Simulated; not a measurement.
# Hf3N2 (R-3m): relaxation for a chemical potential

A reference phase for chemical potentials: Hf3N2 (R-3m).

Calculated with an electronic-structure code; plane-wave PAW DFT, r2SCAN; relaxation of a reference phase for chemical potentials; PAW set soft_1.

### Step 1. The structure

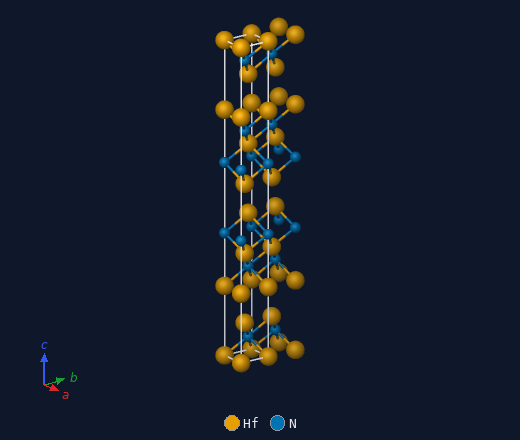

The cell as given, slightly off an axis (hafnium orange, nitrogen blue). 1×2×1 cells are drawn. This picture shows the conventional cell, with its axes. Bonds to atoms that aren't drawn are left out. Some periodic images of atoms are drawn too.

### Step 2. Reference phase

Lattice and positions are set free, within the symmetry that the program keeps.

r2scan/input.yaml

```yaml
crystal:
  lattice:
    - [1.5994261, 0.9234291, 7.7548432]
    - [-1.5994261, 0.9234291, 7.7548432]
    - [0.0, -1.8468582, 7.7548432]
  atoms:
    - { symbol: Hf, position: [0.77941866, 0.77941866, 0.77941866] }
    - { symbol: Hf, position: [0.22058134, 0.22058134, 0.22058134] }
    - { symbol: Hf, position: [1.0, 0.0, 0.0] }
    - { symbol: "N", position: [0.61191553, 0.61191553, 0.61191553] }
    - { symbol: "N", position: [0.38808447, 0.38808447, 0.38808447] }
basis:
  ecutwfc: 500
  xc_grid: 2
hamiltonian:
  xc: r2scan
  pseudopotentials: { kind: paw, paw: { folder: soft_1 } }
kpoints:
  mp_grid: { grid: [14, 14, 14] }
scf:
  occupations: { method: fermi_dirac, width: 0.05 }
  max_iter: 150
output:
  forces: true
  stress: true
relax:
  f_tol: 0.01
  max_steps: 60
  cell: {}
checkpoint:
  write: "../r2scan.run"
  compress: false
  write_wavefunctions: false
  write_every: 100000
```

On the command line:

```
$ dft run input.yaml --threads 4 --pin off --max-ram 6594MiB --backend cpu --events-out ev --progress --plain --runs-dir out
```

Numbers of over 12 decimals in the logs are rounded to 6 here.

Log:

```text
[... repeated set-up lines and file paths are left out, and long positions are rounded to six places ...]
basis.fft_grid_basis auto: the FFT boxes are laid along the combinations [[1, 0, -1], [0, 1, -1], [0, 0, 1]] of the cell's own vectors, 3.199, 3.199 and 7.972 Å long. The dense box has 24×24×60 points. [...]
Engine: dft, aarch64-unknown-linux-gnu
Pseudopotentials: kind: paw
Pseudopotential: Hf, paw, valence charge 26, recommended cutoff 500 eV (meta_gga), soft_1/Hf.paw
Pseudopotential: N, paw, valence charge 5, recommended cutoff 500 eV (meta_gga), soft_1/N.paw
Functional definition: r2SCAN
  parameter k0 = 0.174
  parameter k1 = 0.065
  parameter a1 = 4.9479
  exchange = r2scan_x(k0 = k0, k1 = k1, a1 = a1)
  correlation = r2scan_c
Crystal: 5 atoms, lattice volume = 68.721 Å³
Basis set: ecut = 500 eV, 1733 PW (Γ), FFT grids on a1−a3, a2−a3, a3, exchange–correlation on 48×48×120 points (8 copies of the dense FFT grid, shifted against one another)
Bands: 53, of which v1, the nominal top of the filled ones, is band 44 counted from 1 (43 counted from 0)
Symmetry: 12 space group operations
Space group: R-3m (ITA 166), of the structure as read, at distance tolerance 4.1e-5 Å
k-points: 288 of 2744
Non-local potential: Hf, projectors of the file, l = 0: 3, l = 1: 2, l = 2: 2, l = 3: 3
Non-local potential: N, projectors of the file, l = 0: 2, l = 1: 2, l = 2: 1
PAW form: soft (Blöchl's): semilocal exchange-correlation on the pseudo side does not see the compensation charge
PAW frozen core: Hf, regenerated for the run's functional (the file was generated under x = pbe(κ = 0.804, μ = 0.219515), c = pbe(β = 0.066725))
PAW frozen core: N, regenerated for the run's functional (the file was generated under x = pbe(κ = 0.804, μ = 0.219515), c = pbe(β = 0.066725))
PAW one-centre angular grid: Hf, 974 points (default); XC on 224 Gauss nodes
PAW one-centre angular grid: N, 302 points (default); XC on 160 Gauss nodes
Initial density: superposition of atomic densities (chi_scale 0.1, normalization cell, long waves kept (reshape's long-wave potential 0.98 eV rms))
Initial wavefunctions: pseudopotential atomic-orbital guess
Functional: x = r2scan, c = r2scan; τ floored in thin density (d = 2e-4 eV/Å³)
SCF iter   1: F=—  HF=-47983.580045 eV  |F-HF|=—  |Δ(HF+E_count)|=         —  Δρ=8.25e-2  dr2=3.69e1  dr2_τ=2.93e-1  ethr=3.10e-3  ⟨swp⟩=5.2  Hψ=44885  notcnv=0  defer=71
preconditioner: auto → Kerker (q_TF=auto, 2.843 Å⁻¹)  [metal: Δε(μ)=0.014 eV  Ē_g=18.377 eV  σ=0.050 eV  W_gap=0.07  n_scr=30 (ndim 8)  ℏωp=40.6 eV  f_vac=0.000  D(μ)=0.71/eV (n_scr^D=2)]
SCF iter   2: F=—  HF=-47981.136329 eV  |F-HF|=—  |Δ(HF+E_count)|=    2.44e0  Δρ=5.38e-2  dr2=1.87e1  dr2_τ=8.06e-2  ethr=3.10e-3  ⟨swp⟩=3.8  Hψ=28566  notcnv=0  defer=652
SCF iter   3: F=—  HF=-47979.798962 eV  |F-HF|=—  |Δ(HF+E_count)|=    1.34e0  Δρ=3.39e-2  dr2=4.20e0  dr2_τ=1.90e-1  ethr=3.10e-3  ⟨swp⟩=3.5  Hψ=33672  notcnv=0  defer=770
SCF iter   4: F=—  HF=-47979.067329 eV  |F-HF|=—  |Δ(HF+E_count)|=   7.32e-1  Δρ=1.77e-2  dr2=2.77e-1  dr2_τ=1.62e-2  ethr=3.10e-3  ⟨swp⟩=3.2  Hψ=27173  notcnv=0  defer=867
SCF iter   5: F=—  HF=-47979.051002 eV  |F-HF|=—  |Δ(HF+E_count)|=   1.63e-2  Δρ=8.42e-3  dr2=5.92e-2  dr2_τ=6.55e-3  ethr=3.15e-4  ⟨swp⟩=2.4  Hψ=26517  notcnv=0  defer=868
SCF iter   6: F=—  HF=-47979.032520 eV  |F-HF|=—  |Δ(HF+E_count)|=   1.85e-2  Δρ=4.06e-3  dr2=1.11e-2  dr2_τ=5.71e-4  ethr=6.72e-5  ⟨swp⟩=2.1  Hψ=28687  notcnv=0  defer=868
SCF iter   7: F=—  HF=-47979.033273 eV  |F-HF|=—  |Δ(HF+E_count)|=   7.53e-4  Δρ=1.79e-3  dr2=1.98e-3  dr2_τ=1.76e-4  ethr=1.26e-5  ⟨swp⟩=2.0  Hψ=29145  notcnv=0  defer=865
SCF iter   8: F=—  HF=-47979.032452 eV  |F-HF|=—  |Δ(HF+E_count)|=   8.21e-4  Δρ=9.76e-4  dr2=7.59e-4  dr2_τ=5.89e-5  ethr=2.26e-6  ⟨swp⟩=2.3  Hψ=27445  notcnv=0  defer=863
SCF iter   9: F=—  HF=-47979.032335 eV  |F-HF|=—  |Δ(HF+E_count)|=   1.17e-4  Δρ=3.83e-4  dr2=1.68e-4  dr2_τ=8.47e-6  ethr=8.63e-7  ⟨swp⟩=2.0  Hψ=27122  notcnv=0  defer=861
SCF iter  10: F=—  HF=-47979.032323 eV  |F-HF|=—  |Δ(HF+E_count)|=   1.16e-5  Δρ=1.55e-4  dr2=5.97e-5  dr2_τ=2.50e-6  ethr=1.91e-7  ⟨swp⟩=2.0  Hψ=23657  notcnv=0  defer=861
SCF iter  11: F=—  HF=-47979.032325 eV  |F-HF|=—  |Δ(HF+E_count)|=   2.01e-6  Δρ=6.18e-5  dr2=6.15e-6  dr2_τ=1.13e-7  ethr=6.79e-8  ⟨swp⟩=2.0  Hψ=15762  notcnv=0  defer=861
SCF iter  12: F=—  HF=-47979.032324 eV  |F-HF|=—  |Δ(HF+E_count)|=   8.55e-7  Δρ=2.15e-5  dr2=4.99e-7  dr2_τ=1.62e-8  ethr=6.99e-9  ⟨swp⟩=2.0  Hψ=23299  notcnv=0  defer=861
SCF iter  13: F=-47979.032324 eV  HF=-47979.032324 eV  |F-HF|=2.17e-8  |Δ(HF+E_count)|=   6.27e-8  Δρ=7.55e-6  dr2=3.19e-8  dr2_τ=6.17e-9  ethr=1.14e-10  ⟨swp⟩=5.0  Hψ=61734  notcnv=0
SCF 1 converged in 13 iterations: F = -47979.032324 eV  dr2 = 3.19e-8
  greatest PAW one-centre occupation: 0.998 electrons in one spin orbital (limit 2), on the Hf atom at site 2 (counted from 0), in its partial waves of l = 3
relax step   1: F+E_penalty+E_count = -47979.03232437 eV  Δ(F+E_penalty+E_count) = +0.000e0 eV  max|allowed force component| = 1.233e-1 eV/Å  Δτ_max = 0.0000 Å  P = +2.055 GPa  Ω = 68.721 Å³  (13 SCF iters, dr2 threshold 1.00e-7 eV, accepted)
[... the SCF cycles and remarks between the steps are left out from here to the last step ...]
relax step   2: F+E_penalty+E_count = -47979.02710332 eV  Δ(F+E_penalty+E_count) = +5.221e-3 eV  max|allowed force component| = 1.884e-1 eV/Å  Δτ_max = 0.0101 Å  P = -2.237 GPa  Ω = 70.109 Å³  energy of the carried Pulay correction = -3.513e-4 eV  (9 SCF iters, dr2 threshold 5.00e-7 eV, rejected (line search))
relax step   3: F+E_penalty+E_count = -47979.03636920 eV  Δ(F+E_penalty+E_count) = -4.045e-3 eV  max|allowed force component| = 4.346e-2 eV/Å  Δτ_max = 0.0042 Å  P = +0.049 GPa  Ω = 69.289 Å³  energy of the carried Pulay correction = -1.446e-4 eV  (14 SCF iters, accepted)
relax step   4: F+E_penalty+E_count = -47979.03659388 eV  Δ(F+E_penalty+E_count) = -2.247e-4 eV  max|allowed force component| = 4.243e-2 eV/Å  Δτ_max = 0.0020 Å  P = -0.131 GPa  Ω = 69.363 Å³  energy of the carried Pulay correction = -1.632e-4 eV  (6 SCF iters, dr2 threshold 5.00e-7 eV, accepted)
relax step   5: F+E_penalty+E_count = -47979.03672162 eV  Δ(F+E_penalty+E_count) = -1.277e-4 eV  max|allowed force component| = 2.047e-2 eV/Å  Δτ_max = 0.0014 Å  P = -0.031 GPa  Ω = 69.326 Å³  energy of the carried Pulay correction = -1.537e-4 eV  (6 SCF iters, dr2 threshold 1.13e-7 eV, accepted)
relax step   6: F+E_penalty+E_count = -47979.03677362 eV  Δ(F+E_penalty+E_count) = -5.200e-5 eV  max|allowed force component| = 4.322e-3 eV/Å  Δτ_max = 0.0011 Å  P = +0.011 GPa  Ω = 69.311 Å³  energy of the carried Pulay correction = -1.501e-4 eV  (8 SCF iters, dr2 threshold 2.62e-8 eV, accepted)
Initial wavefunctions: pseudopotential atomic-orbital guess (no wavefunctions were taken with the density)
iter 1 solved again at ethr=5.66e-8 eV; its pass at ethr=3.10e-3 eV (dr2=4.98e-5 eV) is discarded
SCF iter   1: F=—  HF=-47979.036877 eV  |F-HF|=—  |Δ(HF+E_count)|=         —  Δρ=1.18e-4  dr2=1.88e-7  dr2_τ=9.30e-8  ethr=5.66e-8  ⟨swp⟩=3.2  Hψ=90484  notcnv=0
SCF iter   2: F=—  HF=-47979.036908 eV  |F-HF|=—  |Δ(HF+E_count)|=   3.14e-5  Δρ=5.98e-5  dr2=4.99e-8  dr2_τ=8.11e-7  ethr=2.14e-10  ⟨swp⟩=2.0  Hψ=27986  notcnv=0
SCF iter   3: F=—  HF=-47979.036921 eV  |F-HF|=—  |Δ(HF+E_count)|=   1.28e-5  Δρ=2.87e-6  dr2=1.94e-9  dr2_τ=1.76e-9  ethr=5.67e-11  ⟨swp⟩=2.0  Hψ=27154  notcnv=0
SCF iter   4: F=—  HF=-47979.036921 eV  |F-HF|=—  |Δ(HF+E_count)|=   1.85e-8  Δρ=7.94e-7  dr2=2.45e-10  dr2_τ=3.62e-11  ethr=2.20e-12  ⟨swp⟩=2.3  Hψ=28088  notcnv=0
SCF iter   5: F=—  HF=-47979.036921 eV  |F-HF|=—  |Δ(HF+E_count)|=  4.22e-10  Δρ=4.17e-7  dr2=9.74e-11  dr2_τ=8.51e-12  ethr=1.00e-12  ⟨swp⟩=5.0  Hψ=61201  notcnv=0
SCF iter   6: F=-47979.036921 eV  HF=-47979.036921 eV  |F-HF|=2.18e-11  |Δ(HF+E_count)|=  1.24e-10  Δρ=1.11e-7  dr2=9.97e-12  dr2_τ=5.65e-13  ethr=1.00e-12  ⟨swp⟩=4.2  Hψ=54963  notcnv=0
SCF 7 converged in 6 iterations: F = -47979.036921 eV  dr2 = 9.97e-12
relax step   7: F+E_penalty+E_count = -47979.03692095 eV  Δ(F+E_penalty+E_count) = -1.473e-4 eV  max|allowed force component| = 4.313e-3 eV/Å  Δτ_max = 0.0000 Å  P = +0.010 GPa  Ω = 69.311 Å³  stress off target by 2.55e-2 GPa  SCF on the basis re-selected at this cell (its energy is not comparable with the rows above)  (6 SCF iters)
basis re-selected at this cell: Δ(F+E_penalty+E_count) = -1.473e-4 eV, ΔP = -0.001 GPa vs the last step (what re-selecting the basis moved, of the pressure what is left beyond the Pulay correction that the steps carried, after the strain that the cell walked [...]
SCF converged after 6 iterations
Free energy (F): -47979.036921 eV
Harris-Foulkes:  -47979.036921 eV  (|F-HF|=2.18e-11)
Internal energy: -47979.026078 eV  (E = F + TS)
E sigma→0 (E₀):  -47979.031499 eV
Entropy (-TS):   -0.010843 eV (-2.169 meV/atom)
Fermi energy:    20.145425 eV
--- Per-component energies (eV) ---
  E_band       = 154.905743
  E_kinetic    = 1484.274542
  E_local      = -18413.085406  (includes V_loc(G=0)·N_el)
  E_nonlocal   = 241.273433
  E_hartree    = 9020.549962
  E_xc         = -875.570090
  E_vxc        = -1010.567666  (∫ρ·V_xc dr)
  E_paw        = -23424.730148  (= ΣΔE_a)
  E_vpaw       = -239.296170  (= ΣTr[D̂ρ^β])
  E_aug_tail   = 0.000256  (compensation charges beyond the density's cutoff)
  E_vtau       = 51.206824  (kinetic-family band-sum trace: ∫τ·v_τ [+ j·A + Jᵃ·Aᵃ] dr)
  E_ewald      = -16012.644159
  E_core_change = 0.905533  (= ΣΔE_core)
  E_smearing   = -0.010843  (= −TS)
  E_closure    = 0.000000  (closes the sum)
  Σ components = -47979.036921   (vs F -47979.036921, Δ=0.00e0)
--- Forces (eV/Å), atoms counted from 1 ---
  atom   1  Hf     0.00000000     0.00000000     0.00078521
  atom   2  Hf    -0.00000000    -0.00000000    -0.00078521
  atom   3  Hf     0.00000000     0.00000000     0.00000000
  atom   4  N     -0.00000000    -0.00000000     0.00431347
  atom   5  N      0.00000000     0.00000000    -0.00431347
  max |Σ_I F_I| component: 2.31e-18 eV/Å
--- Stress (GPa, compression-positive) ---
        0.002128       0.000000      -0.000000
        0.000000       0.002128       0.000000
       -0.000000       0.000000       0.025500
  P = ⅓ Tr σ = 0.0099 GPa (0.099 kbar)
--- Relaxed structure (6 steps of the walk, 5 accepted, 1 SCFs on fresh bases) ---
  F+E_penalty+E_count = -47979.03692095 eV   max|allowed force component| = 4.313e-3 eV/Å   (the final SCF, on the basis selected at the relaxed cell)
  cell:  # Å, volume = 69.3113 Å³
    - [1.604834, 0.926552, 7.768781]
    - [-1.604834, 0.926552, 7.768781]
    - [0, -1.853103, 7.768781]
  atoms:
    - { symbol: Hf, position: [0.779619, 0.779619, 0.779619] }
    - { symbol: Hf, position: [0.220381, 0.220381, 0.220381] }
    - { symbol: Hf, position: [1.0, 5.551115123125783e-17, 0.0] }
    - { symbol: N, position: [0.612055, 0.612055, 0.612055] }
    - { symbol: N, position: [0.387945, 0.387945, 0.387945] }
```

It took 6.6 min on 4 threads of Arm Neoverse N1, shared host; peak memory 1.1 GiB.

Step by step:

| step | energy less that of the first step (eV) | largest force component (eV/Å) | pressure (GPa) | volume (Å³) |
| --- | --- | --- | --- | --- |
| 1 | 0.0000 | 0.1233 | 2.06 | 68.72 |
| 2 | 0.0052 | 0.1884 | -2.24 | 70.11 |
| 3 | -0.0040 | 0.0435 | 0.05 | 69.29 |
| 4 | -0.0043 | 0.0424 | -0.13 | 69.36 |
| 5 | -0.0044 | 0.0205 | -0.03 | 69.33 |
| 6 | -0.0045 | 0.0043 | 0.01 | 69.31 |
| 7* | -0.0046 | 0.0043 | 0.01 | 69.31 |

Relaxation steps marked * repeat the geometry before them on a plane-wave basis chosen anew for their cell, so energy and pressure can jump there. Relaxation step 2 was tried and not accepted.

Forces are held to the 12 operations that the run works with; a distortion that breaks them can't arise in this run.

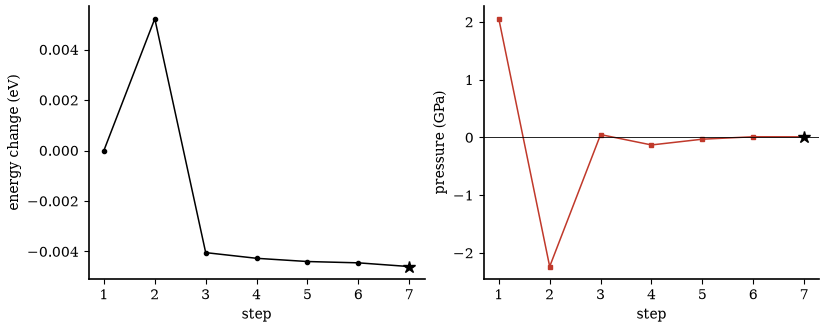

Energy and pressure along the relaxation. Stars mark steps on a basis chosen anew.

```
conventional cell, symmetrised  before   after  change
                         a (Å)   3.199   3.210  +0.3 %
                         b (Å)   3.199   3.210  +0.3 %
                         c (Å)  23.265  23.306  +0.2 %
              volume (Å³/atom)   13.74   13.86  +0.9 %
```

The relaxed structure:

```
Hf N
1.0
     1.60483    0.92655    7.76878
    -1.60483    0.92655    7.76878
     0.00000   -1.85310    7.76878
Hf N
3 2
Direct
  0.77962 0.77962 0.77962
  0.22038 0.22038 0.22038
  0.00000 0.00000 0.00000
  0.61205 0.61205 0.61205
  0.38795 0.38795 0.38795
```

This step gave:

```
energy per atom on the program's zero : -9595.8063 eV
```

The relaxation ends with a largest force component of 0.0043 eV/Å and a pressure of 0.01 GPa.

### Step 3. Summary of results

```
formation energy from Hf (hcp) and N (N2 molecule) : -1.605 eV/atom
volume per atom, start and end                     : 13.74 and 13.86 Å³
cell vectors at the end, lengths                   : 7.987, 7.987, 7.987 Å
```

**Reading.** The cell grew by 0.9 % in volume. The energy per atom is on the program's own zero and has a meaning only in differences between runs alike.

[Logs are printed without paths, hosts, clocks, repeated set-up lines and the standing remarks that a program may print on its own settings, such as how far it seeks lower states.]

[Elemental Th, Pa, Ac and Ra were run at their measured lattice, without relaxation.]

[Hosts, paths, dates, database ids (printed as entryN), source tags and the programs' standing remarks are cut or masked in the printed files.]
